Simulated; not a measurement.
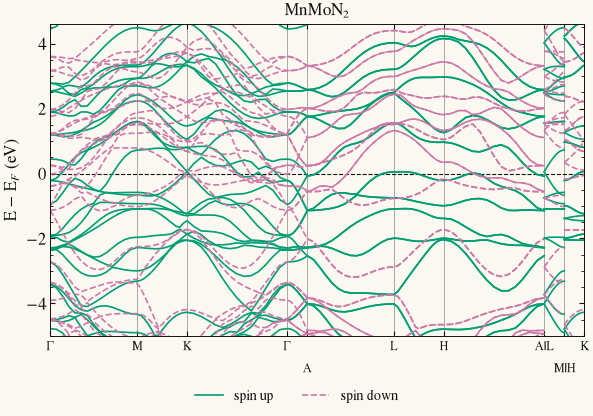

Band structure. Energies are counted from the Fermi level.

Which Bravais lattice do the labels of the path belong to?

A hexagonal (primitive) lattice: the path Γ–M–K–Γ–A–L–H–A|L–M|H–K runs through the special points of its Brillouin zone.

System: MnMoN$_{2}$, space group P6_3/mmc (No. 194), 8 atoms in the cell.

```yaml
crystal:
  lattice:
    - [2.84982, 0.00000, 0.00000]
    - [-1.42491, 2.46802, 0.00000]
    - [0.00000, 0.00000, 10.63134]
  atoms:
    - { symbol: Mn, position: [0.00000, 0.00000, 0.00000] }
    - { symbol: Mn, position: [0.00000, 0.00000, 0.50000] }
    - { symbol: Mo, position: [0.00000, 0.00000, 0.75000] }
    - { symbol: Mo, position: [0.00000, 0.00000, 0.25000] }
    - { symbol: N, position: [0.66667, 0.33333, 0.87913] }
    - { symbol: N, position: [0.33333, 0.66667, 0.37913] }
    - { symbol: N, position: [0.66667, 0.33333, 0.62087] }
    - { symbol: N, position: [0.33333, 0.66667, 0.12087] }
```

Computed with an electronic-structure code: DFT PBE, scalar-relativistic, plane waves, PAW, spin-polarised, 18×18×4 k mesh, Gaussian smearing of 0.1 eV.

Metal, semiconductor or insulator?

A metal: bands cross the Fermi level along this path.

Which levels at L lie nearest to the Fermi level?

At L the nearest levels lie 0.75 eV below and 0.05 eV above the Fermi level.

Time and hardware: the run behind this (8 atoms in its input, 3 SCF iterations) took 1.8 min of wall time on one thread of Intel Xeon 6975P-C (Granite Rapids), with a peak memory of 0.88 GiB. Command: `dft run input.yaml --threads 1 --pin off --max-ram 2560MiB --backend cpu --events-out ev --progress --plain --runs-dir out`. The host was shared with other jobs. The program was a development build.
